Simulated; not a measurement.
# NH3 (triplet): inputs that go wrong at distance H1–H2 along a hydrogen transfer = 1.121 Å

2 inputs are run for NH3 (triplet) as typed; the log has to tell whether the result can be used and what must change.

The runs use an electronic-structure code, Gaussian basis; the settings change from run to run.

### 1 What is computed

The geometry derives from fragments relaxed apart (PBE0/def2-TZVP) and kept rigid, so it is no stationary point. A hydrogen atom is moved between rigid fragments.

4 atoms, charge 0, spin multiplicity 3.

Atoms are counted from 1 here; the program's logs count them from 0.

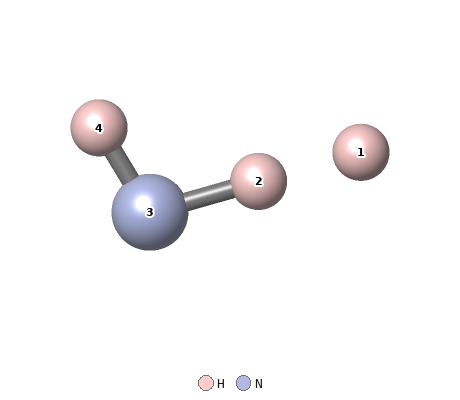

The geometry (hydrogen pink, nitrogen light blue); atoms are numbered from 1 in the order of the file.

### 2 Input 1

File in.yaml:

```yaml
crystal:
  periodic: [false, false, false]
  atoms:
    - {symbol: H, position_ang: [-2.119721, 0.059434, 0.000000]}
    - {symbol: H, position_ang: [-0.998721, 0.059434, 0.000000]}
    - {symbol: N, position_ang: [0.191279, 0.059434, 0.000000]}
    - {symbol: H, position_ang: [0.460361, -0.944792, 0.000000]}
basis:
  gaussian: {orbitals: pcseg-2}
magnetization: {spin_polarized: false, initial_magnetization: 2}
correlation: {active_space: {window: {electrons: 2, orbitals: 1}}}
scf: {lower_state_search: full}
```

Launch:

```sh
dft run in.yaml --threads 1 --pin off --events-out ev --progress --plain --max-ram 2393MiB
```

The log of the run:

```text
Functional definition: HF
  name "HF"
  cite "Fock, Z. Phys. 61, 126 (1930) doi:10.1007/BF01340294"
  parent pbe
  exchange = exact_x
  correlation = 0
409 factors; integrals over basis functions are off by at most 1.2e-3 eV
mean field evaluation 1: about -1524.2119 eV, gradient 1.3e1 eV
mean field evaluation 2: about -1524.2131 eV, gradient 1.3e1 eV
mean field evaluation 4: about -1524.9219 eV, gradient 3.3e0 eV
mean field evaluation 8: about -1525.0385 eV, gradient 2.2e-1 eV
mean field evaluation 16: about -1508.4139 eV, gradient 4.7e1 eV
mean field evaluation 32: about -1514.3473 eV, gradient 4.4e1 eV
mean field evaluation 64: about -1524.9865 eV, gradient 1.6e0 eV
mean field -1525.03907795 eV, -56.0441524061 hartree, gradient 4.4e-6 eV, S^2 2.000000; 5 other end points of the search recorded, 0 dependent functions left out
reference -1525.03907795 eV, -56.0441524061 hartree; 6, 4 occupied and 66, 68 virtual orbitals, 409 factors
Error: 2 electrons in 1 orbitals form no window around the highest filled level of the reference
```

It took 0.42 s on 1 thread of Arm Neoverse V2, shared host.

What is wrong: The run stopped with an error. The active window can't be built from these electrons and orbitals. Fix: choose counts that fit the spin, the electrons and the basis.

### 3 Input 2

File in.yaml:

```yaml
crystal:
  periodic: [false, false, false]
  atoms:
    - {symbol: H, position_ang: [-2.119721, 0.059434, 0.000000]}
    - {symbol: H, position_ang: [-0.998721, 0.059434, 0.000000]}
    - {symbol: N, position_ang: [0.191279, 0.059434, 0.000000]}
    - {symbol: H, position_ang: [0.460361, -0.944792, 0.000000]}
basis:
  gaussian: {orbitals: def2-mTZVP}
magnetization: {spin_polarized: false, initial_magnetization: 2}
correlation: {method: sc_nevpt2, electrons: outside_noble_gas, active_space: {window: {electrons: 4, orbitals: 4}, states: [{multiplicity: 3, weights: [1, 1]}], root: 5}}
scf: {lower_state_search: off}
```

The command is unchanged.

The log of the run:

```text
Error: the active space averages no state 5, counted from zero
```

It took 0.03 s on 1 thread of Arm Neoverse V2, shared host.

What is wrong: The run was refused. The root asked for lies beyond the states averaged. Cure: average more states or name a lower root.

### 4 How the runs ended

```csv
input,level,ended,cause,time
1,"CASSCF(2,1)/pcseg-2",stopped by an error,the active window can't be built from these electrons and orbitals,0.42 s
2,"NEVPT2(4,4)/def2-mTZVP",refused,the root asked for lies beyond the states averaged,0.03 s
```

1 stopped by an error, 1 refused.
